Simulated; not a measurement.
Pt3S: single-point calculation

Pt3S (slab, 4 atoms in the cell), computed with DFT, PBE, plane waves, PAW, PAW set soft_1, no spin polarisation.

The structure derives from an entry of the Crystallography Open Database. Figures and captions count atoms from 1; the log counts them from 0 in places.

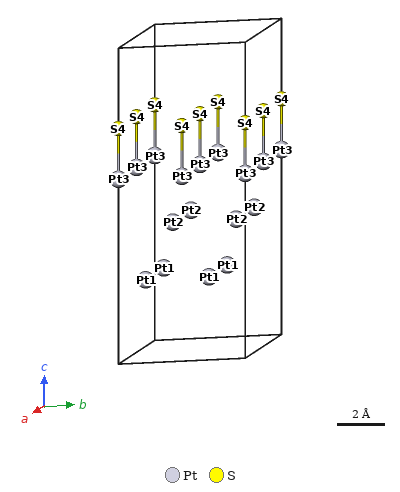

**Figure 1.** The structure as given in the input (ball-and-stick view of the 2 × 2 repeat of the cell, with the vacuum cut short, seen slightly off an axis; atoms are numbered from 1 in the order of the input).

Input file:
```yaml
crystal:
  lattice:
    - [2.8071640675, 0.0, 0.0]
    - [-1.4035820338, 2.4310753951, 0.0]
    - [0.0, 0.0, 20.1192652917]
  atoms:
    - { symbol: Pt, position: [0.6666666667, 0.3333333333, 0.198814417] }
    - { symbol: Pt, position: [0.3333333333, 0.6666666667, 0.3136149989] }
    - { symbol: Pt, position: [0.0, 0.0, 0.428408551] }
    - { symbol: S, position: [0.0, 0.0, 0.5387630741] }
kpoints:
  mp_grid: { grid: [8, 8, 1] }
hamiltonian:
  xc: pbe
  pseudopotentials: { kind: paw, paw: { folder: soft_1 } }
scf:
  occupations: { method: gaussian, width: 0.1 }
  lower_state_search: "off"
  algorithm: density_mixing
output:
  forces: true
  eigenvalues: true
efield:
  axis: 3
  dipole_correction: true
  ramp_width: 0.04
```

Launch command:
```bash
dft run input.yaml --threads 1 --pin off --max-ram 3072MiB --backend cpu --events-out ev --progress --plain --runs-dir out
```

The program's output:
```
Engine: dft, aarch64-unknown-linux-gnu
Pseudopotentials: kind: paw
Pseudopotential: Pt, paw, valence charge 18, recommended cutoff 420 eV (normal), [file]
Pseudopotential: S, paw, valence charge 6, recommended cutoff 420 eV (normal), [file]
Functional definition: PBE
  parameter kappa = 0.804
  parameter beta = 0.06672455060314922
  exchange = pbe_x(kappa = kappa, mu = beta*pi^2/3)
  correlation = pbe_c(beta = beta)
Crystal: 4 atoms, lattice volume = 137.302 Å³
Basis set: ecut = 420 eV, 2707 PW (Γ), exchange–correlation on 40×40×270 points (8 copies of the dense FFT grid, shifted against one another)
Bands: 36, of which v1, the nominal top of the filled ones, is band 30 counted from 1 (29 counted from 0)
Symmetry: 6 space group operations
Space group: P3m1 (ITA 156), of the structure as read, at distance tolerance 5.2e-5 Å
k-points: 10 of 64 (time reversal used)
Non-local potential: Pt, projectors of the file, l = 0: 3, l = 1: 2, l = 2: 2, l = 3: 1
Non-local potential: S, projectors of the file, l = 0: 2, l = 1: 2, l = 2: 1
PAW form: soft (Blöchl's): semilocal exchange-correlation on the pseudo side does not see the compensation charge
PAW one-centre angular grid: Pt, 590 points (default); XC on 64 Gauss nodes
PAW one-centre angular grid: S, 110 points (default); XC on 64 Gauss nodes
Initial density: superposition of atomic densities (neutral atoms: chi_scale 0, normalization atom)
Initial wavefunctions: pseudopotential atomic-orbital guess
Functional: x = pbe(κ = 0.804, μ = 0.2195149727645171), c = pbe(β = 0.06672455060314922)
SCF iter   1: F=—  HF=-38476.531866 eV  |F-HF|=—  |Δ(HF+E_count)|=         —  Δρ=6.24e-2  dr2=9.68e0  ethr=3.10e-3  p=-0.000 e·Å  D=-1.24e-5 V/Å  ΔV_dip=0.00 eV  dr2_dipole=9.47e-2  V_vac-E_F(+/−)=4.72/4.72 eV  ⟨swp⟩=9.9  Hψ=1814  notcnv=0
efield: sawtooth ramp at fractional position 0.8488 (placed from the atoms, in the widest stretch of the axis that holds none; the zero of the levels goes with the place), width 0.0400; the density the first Hamiltonian is built on has a dipole p = -0.000 e·Å; the dipole correction subtracts the counter field D = -1.24e-5 V/Å, which shifts the + side's vacuum level by +0.00 eV against the − side's; the planar-averaged density in the ramp window peaks in size at 9.9e-6 e/Å³
preconditioner: auto → LDOS  [metal: Δε(μ)=0.018 eV  Ē_g=7.185 eV  σ=0.100 eV  W_gap=0.10  n_scr=14 (ndim 8)  ℏωp=19.0 eV  f_vac=0.492  D(μ)=4.67/eV (n_scr^D=14)  β→1.0]
SCF iter   2: F=—  HF=-38476.267320 eV  |F-HF|=—  |Δ(HF+E_count)|=   2.65e-1  Δρ=5.41e-2  dr2=8.54e0  ethr=3.10e-3  p=0.040 e·Å  D=5.31e-2 V/Å  ΔV_dip=-1.07 eV  dr2_dipole=2.05e0  V_vac-E_F(+/−)=4.75/5.82 eV  ⟨swp⟩=3.0  Hψ=971  notcnv=0  defer=9
SCF iter   3: F=—  HF=-38475.222734 eV  |F-HF|=—  |Δ(HF+E_count)|=    1.04e0  Δρ=6.64e-3  dr2=3.47e-1  ethr=3.10e-3  p=0.041 e·Å  D=5.45e-2 V/Å  ΔV_dip=-1.10 eV  dr2_dipole=1.89e-1  V_vac-E_F(+/−)=4.73/5.83 eV  ⟨swp⟩=2.6  Hψ=744  notcnv=0  defer=10
SCF iter   4: F=—  HF=-38475.198124 eV  |F-HF|=—  |Δ(HF+E_count)|=   2.46e-2  Δρ=2.80e-3  dr2=2.06e-2  ethr=5.79e-4  p=0.031 e·Å  D=4.12e-2 V/Å  ΔV_dip=-0.83 eV  dr2_dipole=4.84e-4  V_vac-E_F(+/−)=4.67/5.50 eV  ⟨swp⟩=2.1  Hψ=588  notcnv=0  defer=10
SCF iter   5: F=—  HF=-38475.195866 eV  |F-HF|=—  |Δ(HF+E_count)|=   2.26e-3  Δρ=1.12e-3  dr2=8.21e-3  ethr=3.43e-5  p=0.035 e·Å  D=4.56e-2 V/Å  ΔV_dip=-0.92 eV  dr2_dipole=3.57e-3  V_vac-E_F(+/−)=4.66/5.58 eV  ⟨swp⟩=2.1  Hψ=557  notcnv=0  defer=10
SCF iter   6: F=—  HF=-38475.195506 eV  |F-HF|=—  |Δ(HF+E_count)|=   3.60e-4  Δρ=4.96e-4  dr2=2.49e-3  ethr=1.37e-5  p=0.034 e·Å  D=4.44e-2 V/Å  ΔV_dip=-0.89 eV  dr2_dipole=8.26e-4  V_vac-E_F(+/−)=4.66/5.55 eV  ⟨swp⟩=2.1  Hψ=476  notcnv=0  defer=10
SCF iter   7: F=—  HF=-38475.195486 eV  |F-HF|=—  |Δ(HF+E_count)|=   1.99e-5  Δρ=2.05e-4  dr2=2.10e-4  ethr=4.14e-6  p=0.034 e·Å  D=4.42e-2 V/Å  ΔV_dip=-0.89 eV  dr2_dipole=4.30e-5  V_vac-E_F(+/−)=4.65/5.54 eV  ⟨swp⟩=1.6  Hψ=380  notcnv=0  defer=10
SCF iter   8: F=—  HF=-38475.195479 eV  |F-HF|=—  |Δ(HF+E_count)|=   7.25e-6  Δρ=6.70e-5  dr2=1.75e-5  ethr=3.50e-7  p=0.034 e·Å  D=4.43e-2 V/Å  ΔV_dip=-0.89 eV  dr2_dipole=1.51e-7  V_vac-E_F(+/−)=4.65/5.54 eV  ⟨swp⟩=1.9  Hψ=480  notcnv=0  defer=10
SCF iter   9: F=—  HF=-38475.195458 eV  |F-HF|=—  |Δ(HF+E_count)|=   2.13e-5  Δρ=1.86e-5  dr2=6.87e-7  ethr=2.91e-8  p=0.034 e·Å  D=4.45e-2 V/Å  ΔV_dip=-0.90 eV  dr2_dipole=5.07e-8  V_vac-E_F(+/−)=4.65/5.55 eV  ⟨swp⟩=2.2  Hψ=460  notcnv=0  defer=10
SCF iter  10: F=—  HF=-38475.195458 eV  |F-HF|=—  |Δ(HF+E_count)|=   1.66e-7  Δρ=6.20e-6  dr2=2.77e-7  ethr=1.67e-10  p=0.034 e·Å  D=4.46e-2 V/Å  ΔV_dip=-0.90 eV  dr2_dipole=1.19e-7  V_vac-E_F(+/−)=4.65/5.55 eV  ⟨swp⟩=13.4  Hψ=1913  notcnv=0
SCF iter  11: F=-38475.195458 eV  HF=-38475.195458 eV  |F-HF|=1.51e-8  |Δ(HF+E_count)|=   2.79e-8  Δρ=1.91e-6  dr2=2.33e-8  ethr=1.67e-10  p=0.034 e·Å  D=4.46e-2 V/Å  ΔV_dip=-0.90 eV  dr2_dipole=1.76e-9  V_vac-E_F(+/−)=4.65/5.55 eV  ⟨swp⟩=5.3  Hψ=1545  notcnv=0
SCF 1 converged in 11 iterations: F = -38475.195458 eV  dr2 = 2.33e-8
  greatest PAW one-centre occupation: 1.000 electrons in one spin orbital (limit 2), on the Pt atom at site 2 (counted from 0), in its partial waves of l = 0
```

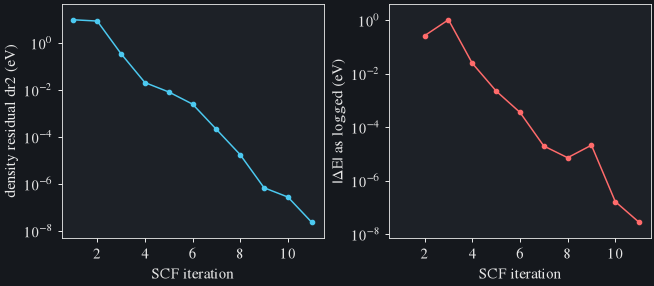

**Figure 2.** Convergence of the self-consistent field: density residual dr2 and size of the energy change against the SCF iteration. The residual falls at every step.

```
SCF converged after 11 iterations
Free energy (F): -38475.195458 eV
Harris-Foulkes:  -38475.195458 eV  (|F-HF|=1.51e-8)
Internal energy: -38475.171480 eV  (E = F + TS)
E sigma→0 (E₀):  -38475.183469 eV
Entropy (-TS):   -0.023978 eV (-5.994 meV/atom)
Fermi energy:    5.901123 eV
Dipole field:    D = 0.044548 V/Å  (p = 0.033803 e·Å, saw-weighted, corrected)
Work function:   Φ+ = 4.6545 eV   Φ− = 5.5508 eV
Levels:          The Fermi level and band energies are counted from a zero that moves with the ramp; work functions are not
--- Per-component energies (eV) ---
  E_band       = -1321.397739
  E_kinetic    = 1890.507369
  E_local      = -64222.478170  (includes V_loc(G=0)·N_el)
  E_nonlocal   = 646.149309
  E_hartree    = 31108.530547
  E_xc         = -782.710585
  E_vxc        = -892.570555  (∫ρ·V_xc dr)
  E_paw        = -29059.699477  (= ΣΔE_a)
  E_vpaw       = -961.858889  (= ΣTr[D̂ρ^β])
  E_aug_tail   = 0.003483  (compensation charges beyond the density's cutoff)
  E_efield     = 0.000753  (sawtooth field / dipole correction)
  E_vefield    = 1.757918  (∫n·V_field dr)
  E_ewald      = 21944.525291
  E_smearing   = -0.023978  (= −TS)
  E_closure    = -0.000000  (closes the sum)
  Σ components = -38475.195458   (vs F -38475.195458, Δ=0.00e0)
--- Forces (eV/Å), atoms counted from 1 ---
  atom   1  Pt    -0.00000000    -0.00000000    -0.02795997
  atom   2  Pt     0.00000000    -0.00000000     0.11078943
  atom   3  Pt    -0.00000000     0.00000000    -0.03475143
  atom   4  S     -0.00000000     0.00000000    -0.04808485
  max |Σ_I F_I| component: 6.82e-6 eV/Å
--- Band table (eV; the first three rows and the last of 10) ---
  k-point 0: bands = ["-92.9574", "-92.4342", "-92.0400", "-47.4326", "-46.7928", "-46.7928", "-46.5658", "-46.4437", "-46.4437", "-46.1224", "-46.1224", "-45.9771", "-9.6146", "-3.1600", "-1.6233", "-0.8961", "-0.1579", "2.3657", "2.4084", "2.4084", "2.5497", "2.5497", "3.0042", "3.0042", "3.0966", "3.9065", "3.9065", "4.7389", "4.7389", "5.6801", "5.6801", "5.9192", "8.5995", "8.5995", "9.2130", "10.7728"]
  k-point 1: bands = ["-92.9547", "-92.4315", "-92.0373", "-47.4260", "-46.8402", "-46.8043", "-46.5590", "-46.4905", "-46.4552", "-46.1678", "-46.1337", "-45.9727", "-9.3140", "-2.6572", "-1.1174", "-0.4556", "0.0708", "2.0041", "2.1453", "2.2935", "2.7718", "2.7818", "2.8305", "2.8308", "3.3378", "3.7672", "3.8355", "4.4136", "4.6884", "5.2484", "5.6882", "7.1414", "7.3722", "8.2166", "9.7683", "11.1323"]
  k-point 2: bands = ["-92.9483", "-92.4250", "-92.0309", "-47.4103", "-46.9522", "-46.8320", "-46.6029", "-46.5446", "-46.4830", "-46.2748", "-46.1611", "-45.9627", "-8.4606", "-1.4607", "-0.1733", "0.1403", "0.6825", "1.1770", "1.7061", "1.9820", "2.5648", "2.8511", "2.9371", "3.3129", "3.6965", "4.0433", "4.1859", "4.3802", "4.7336", "4.8270", "5.6785", "6.1188", "7.4860", "8.7111", "11.1638", "12.1448"]
  k-point 9: bands = ["-92.9374", "-92.4139", "-92.0197", "-47.3837", "-47.0518", "-46.9689", "-46.7017", "-46.6196", "-46.5275", "-46.3666", "-46.2917", "-45.9461", "-6.1393", "-0.4018", "0.4290", "0.7975", "0.8864", "0.9835", "1.4269", "1.6174", "2.0692", "2.8139", "2.9385", "3.3668", "3.4150", "3.5846", "4.1571", "4.6450", "5.4466", "5.7066", "6.7737", "10.0848", "10.2235", "11.2837", "11.9064", "12.9654"]
```

Results in brief:

```json
{"quantity": "outcome", "value": "converged"}
{"quantity": "electrons treated", "value": "60"}
{"quantity": "free energy", "value": "−38475.1955 eV"}
{"quantity": "Fermi energy", "value": "5.901 eV"}
{"quantity": "gap on the k-point mesh", "value": "none (metallic)"}
{"quantity": "largest force (length of the vector)", "value": "0.111 eV/Å"}
{"quantity": "hardware", "value": "1 thread of Arm Neoverse V1, 24 GiB of memory available, shared host"}
{"quantity": "wall time", "value": "6.4 s"}
{"quantity": "peak memory", "value": "0.31 GiB"}
```

Remarks:

Settings chosen away from the usual ones: kpoints.mp_grid.grid set to [8, 8, 1] (from [12, 12, 1]); scf.lower_state_search set to off; scf.algorithm set to density_mixing; basis.ecutwfc removed. These settings are looser than, or depart from, a standard set-up, so the numbers are not reference values for this system. Spin–orbit coupling is left out, which matters for Pt.
